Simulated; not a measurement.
## Where Li_i (void) puts its levels in the gap of Al2O3 (R-3c)

Wanted: the transition levels of a interstitial in Al2O3 (R-3c), from a cell of 80 host atoms with 1 Li put in.

Calculated with an electronic-structure code; place-levels on PBEsol runs: charge-transition levels and formation energies with image-charge correction and potential alignment at the atomic sites; PAW set soft_1.

The experiments to compare with:

“Multi-petahertz electron interference in Cr:Al2O3 solid-state material” (2018, pmc:5906618) quotes from earlier work for Al2O3, alpha (corundum) (high-purity reference sample): band gap (optical band gap of host from absorption) 8.7 eV [literature value quoted for a high-purity sample; optical absorption edge, temperature …].

This is a report of a sequence of runs, with most program output left out.

## 1. Set-up

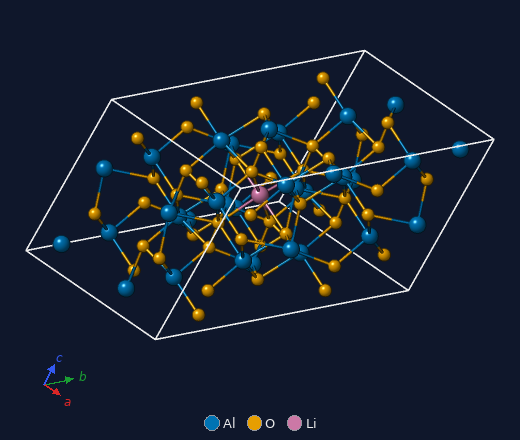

Start, viewed slightly off an axis; aluminium blue, oxygen orange, lithium pink. Bonds to atoms that aren't drawn are left out.

The cell holds 81 atoms: 32 Al, 48 O and 1 Li. Cell: a = 10.278 Å, b = 10.278 Å, c = 10.278 Å, α = 55.3°, β = 55.3°, γ = 55.3°. It derives from Al2O3 (space group R-3c). Nearest the centre at fractional (0.495, 0.496, 0.009): Li81 at 0.00 Å, Al63 at 1.93 Å, Al12 at 1.93 Å, O47 at 1.93 Å, O10 at 1.93 Å, O59 at 1.98 Å, O28 at 1.98 Å, O75 at 2.04 Å.

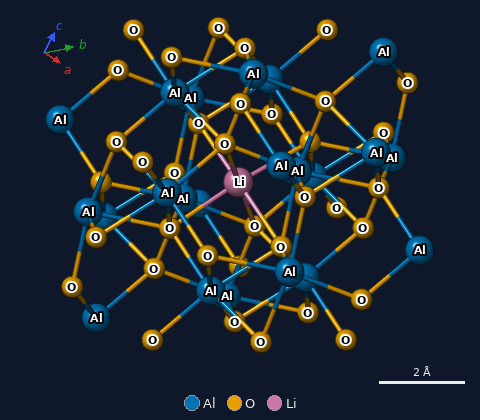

The atoms within 5 Å of the centre.

Coordinates:

The host's dielectric constants go in as inputs: (3.29, 3.29, 3.26) for the electrons alone, (9.66, 9.66, 11.75) with the ions, from a response run on this crystal (DFPT, PBEsol) at that run's own cell.

The cell's shortest repeat is 9.5 Å.

## 2. The runs of each charge state

Levels follow from differences of total energies between charge states, each relaxed by itself.

Each atom starts 0.05 Å or so off its site in a random direction. Forces are taken at one point at (¼, ¼, ¼). The cell holds 1 electron fewer than the neutral one, with a uniform background that keeps it neutral on the whole.

The sampling was tested on the host first: at the k-points planned (1x1x1 shifted 0.25 0.25 0.25) its energy lies 0.004 eV an atom from the dense-mesh value, under the bound of 0.02 eV set for this test; that bounds the host's error, not the defect's.

One of the inputs; charge, spin and start change from state to state.

qp1.relax/input.yaml reads:

```yaml
crystal:
  lattice:
    - [2.38665266, 1.37793456, 4.33762254]
    - [-2.38665266, 1.37793456, 4.33762254]
    - [0.0, -2.75586912, 4.33762254]
  atoms:
    - { symbol: Al, position: [0.6479532, 0.6479532, 0.6479532] }
    - { symbol: Al, position: [0.8520468, 0.8520468, 0.8520468] }
    - { symbol: Al, position: [0.1479532, 0.1479532, 0.1479532] }
    - { symbol: Al, position: [0.3520468, 0.3520468, 0.3520468] }
    - { symbol: O, position: [0.44416831, 0.05583169, 0.75] }
    - { symbol: O, position: [0.94416831, 0.25, 0.55583169] }
    - { symbol: O, position: [0.05583169, 0.75, 0.44416831] }
    - { symbol: O, position: [0.75, 0.44416831, 0.05583169] }
    - { symbol: O, position: [0.25, 0.55583169, 0.94416831] }
    - { symbol: O, position: [0.55583169, 0.94416831, 0.25] }
  supercell: [2, 2, 2]
  defects:
    - { interstitial: { symbol: Li, position: [0.494839, 0.495925, 0.009237] } }
total_charge: 1
basis:
  ecutwfc: 420
  xc_grid: 2
hamiltonian:
  xc: pbesol
  pseudopotentials: { kind: paw, paw: { folder: soft_1 }, xc_functional: pbe }
kpoints:
  mp_grid: { grid: [1, 1, 1], shift: [0.25, 0.25, 0.25] }
scf:
  occupations: { method: fixed }
  max_iter: 80
output:
  forces: true
  charged_corrections: { epsilon: [3.29, 3.29, 3.26], static_epsilon: [9.66, 9.66, 11.75] }
relax:
  f_tol: 0.02
  max_steps: 80
  random_displacement: { amplitude: 0.05, seed: 5484 }
checkpoint:
  write: "../qp1.relax.run"
  compress: false
  write_wavefunctions: true
  write_every: 100000
```

On the command line:

```
$ dft run input.yaml --threads 4 --pin off --max-ram 7536MiB --backend cpu --events-out ev --progress --plain --runs-dir out
```

The relaxed structure is kept and the sampling changed to a 2×2×2 shifted mesh.

The run of this state that the levels use, under PBEsol:

qp1.point/input.yaml reads:

```yaml
crystal:
  checkpoint: "../qp1.relax.run"
  host: checkpoint
total_charge: 1
basis:
  ecutwfc: 420
  xc_grid: 2
hamiltonian:
  xc: pbesol
  pseudopotentials: { kind: paw, paw: { folder: soft_1 }, xc_functional: pbe }
kpoints:
  mp_grid: { grid: [2, 2, 2], shift: [0.5, 0.5, 0.5] }
scf:
  occupations: { method: fermi_dirac, width: 0.01 }
  max_iter: 80
output:
  forces: true
  eigenvalues: true
  charged_corrections:
    epsilon: [3.29, 3.29, 3.26]
    static_epsilon: [9.66, 9.66, 11.75]
    defect_position: [0.494839, 0.495925, 0.009237]
  eigenstates: { localisation: true }
  populations: true
  band_densities: [{ bands: [v1, v1] }, { bands: [c1, c1] }]
  write_density: true
  write_potential: true
  volumetric_format: npy
  elf: true
checkpoint:
  read: "../qp1.relax.run"
  write: "../qp1.point.run"
  compress: false
  write_wavefunctions: false
  write_every: 100000
```

Relaxations under PBEsol at one point at (¼, ¼, ¼); times on 4 threads of Arm Neoverse V1, shared host:

```tsv
charge	moment (μB)	occupations	outcome	steps	largest displacement against the far atoms (Å)	time
0	1	fixed	converged	6	0.23	93 s
+1	0	fixed	converged	5	0.22	43 s
```

Single points under PBEsol at a 2×2×2 shifted mesh; times on 4 threads of Arm Neoverse V1, shared host:

```tsv
charge	moment (μB)	occupations	outcome	time
0	1	fermi-dirac	converged	73 s
+1	0	fermi-dirac	converged	79 s
```

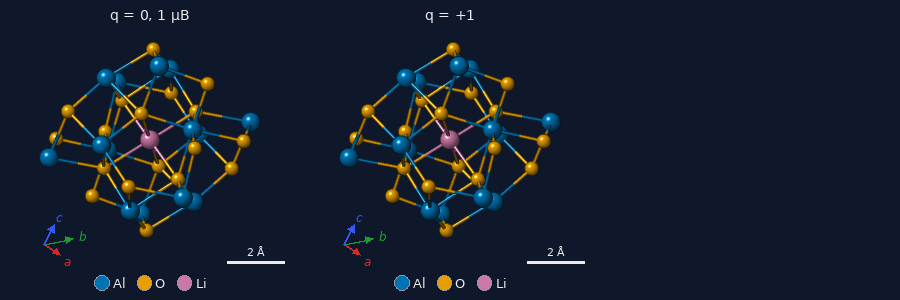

The structures near the centre after relaxation with PBEsol, by charge.

Distances (Å) from Li81 to the nearest atoms after relaxation with PBEsol:

```tsv
charge	moment (μB)	1.	2.	3.	4.	5.	6.
0	1	O 1.94	O 1.94	O 1.94	O 1.94	O 1.94	O 1.94
+1	0	O 1.94	O 1.94	O 1.94	O 1.94	O 1.94	O 1.94
```

## 3. Levels against the band edges, PBEsol

A charged cell interacts with its images and the background, and its potential has another zero than the host's. place-levels removes the first by a point-charge model, screened by the static dielectric constant since the ions have relaxed around the charge, and the second by comparing potentials at atoms far from the defect.

The host is a run of the defect-free crystal in the same cutoffs, grids and k-points, so that basis and sampling errors cancel in part in the differences. The host is run in a cell of 10 atoms on a matching mesh. Its band edges are searched through the zone by a band path, so the gap is smaller than, or equal to, that on the mesh. Chemical potentials are energies per atom of Li (bcc), run with the same functional and cutoff.

levels.point.yaml reads:

```yaml
host:
  run: host.point.run
states: [q0_M1.point.run, qp1.point.run]
geometry_from:
  q0_M1.point.run: q0_M1.relax.run
  qp1.point.run: qp1.relax.run
  host.point.run: host.relax.run
chemical_potentials:
  Li:
    energy: -202.997011
    dataset: <sha256 of the dataset>
epsilon: [3.29, 3.29, 3.26]
static_epsilon: [9.66, 9.66, 11.75]
vertical:
  - { from: qp1.point.run, to: qp1.point_neutral.run }
```

On the command line:

```
$ dft place-levels levels.point.yaml -- --threads 4 --pin off --max-ram 7536MiB
```

The job ended after 0.23 s (4 threads of Arm Neoverse V1, shared host).

Levels between the charges placed, in eV above the valence top:

```tsv
	gap (eV)	(+1/0)
PBEsol	6.04	6.06
```

Corrections by state:

```tsv
charge	moment (μB)	image terms and alignment (eV)	band filling (eV)	ε used	over the lowest of its charge, as the program ranks them, band filling apart (eV)
+1	0.0	0.290	-	principal values (9.66, 9.66, 11.75)	0.000
0	1.0	0.000	-0.721	-	0.000
```

The charged structures listed were also run neutral, and place-levels reads from each pair, by the potential or the spins, how wide the charge is by which they differ; that can be the carrier of either run.

```tsv
charge	rms radius (Å)	spread where it is widest against the cell (Å)	wide from (Å)	reading
+1	6.6	3.81	1.36	wide
```

The neutral runs of these pairs need not share the spin of the lowest neutral state, and very wide values only mean spread over the cell.

From the program's caveats on the states, each cut to its opening words:

- charge +1: it parts from the run at its places by a charge that spreads by about 3.8 Å along one vector (1.4 Å or more is wide), by its potential at epsilon [3.29, 3.29, [...]
- charge +1: its displacements don't fall off away from the defect: farther atoms stand 0.017 Å off the host's places
- charge 0 (1 μB): a band-filling correction moves a carrier to the host's band edge, which changes its energy by -0.721 eV
- charge 0 (1 μB): its displacements don't fall off away from the defect: farther atoms stand 0.018 Å off the host's places
- charge 0 (1 μB): its moments are held at its close (magnetization.spin_locking), by a field of 0.425 eV a Bohr magneton, and its energy and levels are of the state that this [...]

Chemical potentials of the elements' reference phases, run alike. Formation energies (elemental references), with the Fermi level at the valence top and at the conduction bottom (gap 6.04 eV):

```tsv
charge	at valence top (eV)	at conduction bottom (eV)	correction included (eV)
+1	-2.86	3.18	0.29
0	3.20	3.20	-0.72
```

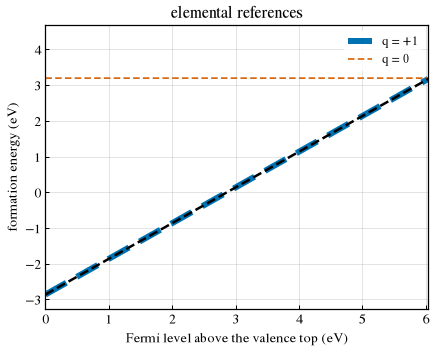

Formation energy against Fermi level; the thick line follows the lowest charge state.

## 4. The same at the relaxations' own k-points

The relaxations' own energies give the levels at their sampling, for comparison.

levels.relax_mesh.yaml reads:

```yaml
host:
  run: host.relax.run
states: [q0_M1.relax.run, qp1.relax.run]
chemical_potentials:
  Li:
    energy: -202.997011
    dataset: <sha256 of the dataset>
```

On the command line:

```
$ dft place-levels levels.relax_mesh.yaml -- --threads 4 --pin off --max-ram 7536MiB
```

It took 0.09 s on 4 threads.

Levels between neighbouring charges, in eV above the valence top:

```tsv
	gap (eV)	(+1/0)
one point at (¼, ¼, ¼)	6.04	6.06
a 2×2×2 shifted mesh	6.04	6.06
```

Going from one point at (¼, ¼, ¼) to a 2×2×2 shifted mesh moves formation energies against the elements by up to 0.00 eV; band-filling terms, which differ between samplings, are in these energies.

## 5. Results

```yaml
gap_of_the_host: 6.04 eV (PBEsol)
level_plus_1_over_0: 6.06 eV above the valence top, past the conduction bottom (6.78 eV above the valence top without the band-filling term)
lowest_of_the_charges_placed_just_above_the_valence_top_0p02_ev: +1
lowest_of_the_charges_placed_just_below_the_conduction_bottom_0p02_ev: +1
lowest_formation_energy_at_mid_gap_of_the_charges_run_elemental_references: 0.16 eV
```

What this shows: Of the charges placed (0 and +1), +1 is the lowest from 0.02 eV above the valence top to 0.02 eV below the conduction bottom, a gap of 6.04 eV. Charges above +1 and below 0 were not placed, so these runs say nothing of levels that involve them. States placed: +1 at 0 μB; 0 at 1 μB. Other spin states or structures, where not listed, weren't placed. The program finds carriers beyond a band edge of the host and adds a band-filling term at charge 0 (-0.72 eV); steps to such a charge show no bound level, and a defect level inside a band would be read the same way. Li is taken at its element; compounds, which aren't counted here, bound the chemical potentials and would shift these formation energies. Going from one point at (¼, ¼, ¼) to a 2×2×2 shifted mesh moves formation energies against the elements by up to 0.00 eV; band-filling terms, which differ between samplings, are in these energies. What this leaves open: PBEsol makes the gap too small and tends to spread out bound carriers; where a gas molecule sets a chemical potential or the host's formation energy, its binding is uncorrected.

Computed beside measured:

| quantity | measured | PBEsol |
| --- | --- | --- |
| band gap (least gap of the host; the measured gap is an optical one, which needn't be the least gap) (eV) | 8.7 | 6.04 (-2.66 eV) |

Measured values from pmc:5906618 (2018).

**Verdict.** The band gap is off by -2.66 eV: a clear miss. Local and semilocal functionals usually give gaps below the measured ones. An optical gap can lie under the band gap by the exciton's binding. Zero-point and thermal motion shift the measured gap.

[Logs are printed without paths, hosts, clocks, repeated set-up lines and the standing remarks that a program may print on its own settings, such as how far it seeks lower states.]

[Hosts, paths, dates, database ids (printed as entryN), source tags and the programs' standing remarks are cut or masked in the printed files.]

[Where a table of states has a column of steps, it counts the stored structures, which are thinned; the runs took as many ionic steps or more.]

[A defect's name tells the site on which it was built; relaxed atoms can leave that site.]

[For some hosts the program warned that the k-mesh of the response run may be too coarse for force constants and the static dielectric constant; such warnings are not shown here.]
